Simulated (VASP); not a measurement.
# The band structure of SrTiO₃, by element

Tausonite (SrTiO₃) (space group Pm3̄m, No. 221), a = 3.941 Å. A PBE calculation with spin–orbit coupling by VASP (6 × 6 × 6 k-points). The size of the dots shows how much of each state lies on each element, as shares of the weight projected on atoms.

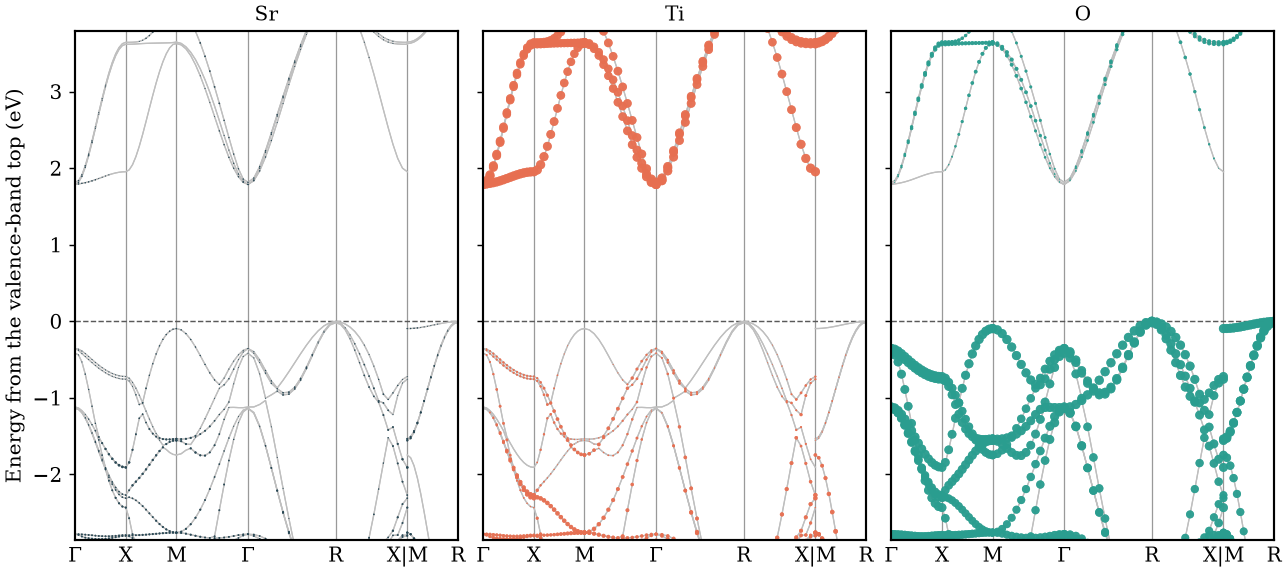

At the valence-band top, at R, nearly all of the weight lies on O. At the conduction-band bottom, at Γ, 98 % of the weight lies on Ti and 2 % on Sr. On the lines shown, the highest filled state is at R, the lowest empty one at Γ. The gap between them is 1.79 eV and indirect; the smallest vertical gap is 2.14 eV, at Γ. PBE as a rule gives too small a gap, so the measured one is probably larger.

Cost of the run (VASP, SCF and bands, PBE, spin-orbit, SrTiO3, 5 atoms, k-mesh 6×6×6, cutoff 520 eV): 79 s of wall time on 4 MPI ranks of Intel Xeon 6975P-C (Granite Rapids), shared host.
